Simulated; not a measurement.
# A sum rule for Bi₂Te₃

Tellurobismuthite (Bi₂Te₃), space group R3̄m (No. 166), with a = 4.386 Å and c = 30.497 Å. The program computed the response with r²SCAN, from independent transitions between the bands, on a mesh of 8 × 8 × 8 k-points with the bands interpolated in between, with Gaussian lines of 0.17 eV full width. The field points along the optic axis.

All transitions between bands add to the electrons' share of the dielectric constant, ε∞, each weighted by the inverse of its energy.

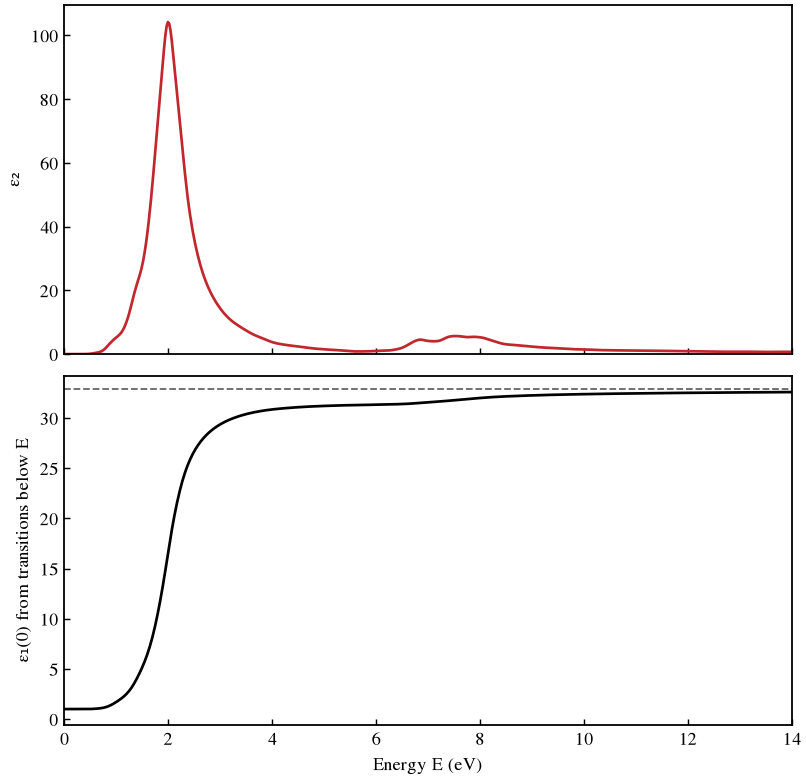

The lower curve adds up the transitions by ε₁(0) = 1 + (2/π) ∫ ε₂(E)/E dE, from zero to the energy on the axis. The dashed line marks where the run's own curve of ε₁ starts, 32.86. Half of what exceeds 1 is reached at 2.0 eV; transitions above 8 eV add 0.87. The integral ends at 32.58, within one per cent of that line. Weighted with E instead of 1/E, the same integral counts electrons: up to 14 eV it comes to 28.6 electrons for each Bi₂Te₃.

Without local fields ε∞ as a rule comes out larger than with them. Two errors of the gap work against each other: r²SCAN as a rule makes it too small, and leaving out spin–orbit coupling, which is sizeable for Bi and Te, as a rule makes it too large.

Run time: 5.3 min on 4 threads of Arm Neoverse V2, shared host (SCF, optical response and bands, r2SCAN, Bi2Te3, 5 atoms, k-mesh 6×6×6, cutoff 500 eV, dense mesh 8×8×8).
